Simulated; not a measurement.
# ScAl: vibrational heat capacity

ScAl, cubic, space group Pm3̄m (No. 221), a = 3.344 Å. The phonons behind the curve were computed with PBEsol by linear response on a 4 × 4 × 4 mesh of wavevectors (a plane-wave cutoff of 420 eV and 12 × 12 × 12 k-points), at the computed lattice constants.

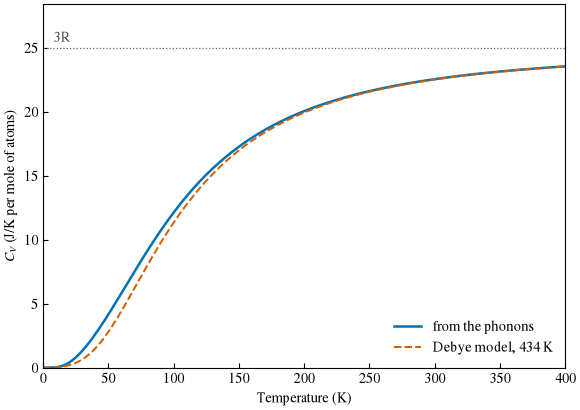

At 300 K the heat capacity is 22.5 J/K per mole of atoms, 90 % of the classical 3R = 24.9. Half of 3R is reached at 103 K and 90 % at 294 K. The highest phonon frequency is 348 cm⁻¹, which corresponds to 500 K: far below that temperature the stiffest modes are hardly excited. The dashed line is a Debye model with 434 K, taken from the second moment of the spectrum. It departs most near 58 K, where it is 1.4 J/K lower than the sum over the computed modes. The calculation is harmonic and at constant volume, so a measured heat capacity at constant pressure lies somewhat higher at high temperature.

The run says nothing on whether this crystal structure is the stable one.

The run (DFPT phonons, PBEsol, ScAl, 2 atoms, k-mesh 12×12×12, cutoff 420 eV, q-mesh 4×4×4) took 2.4 min on 4 threads of Arm Neoverse V2, shared host.
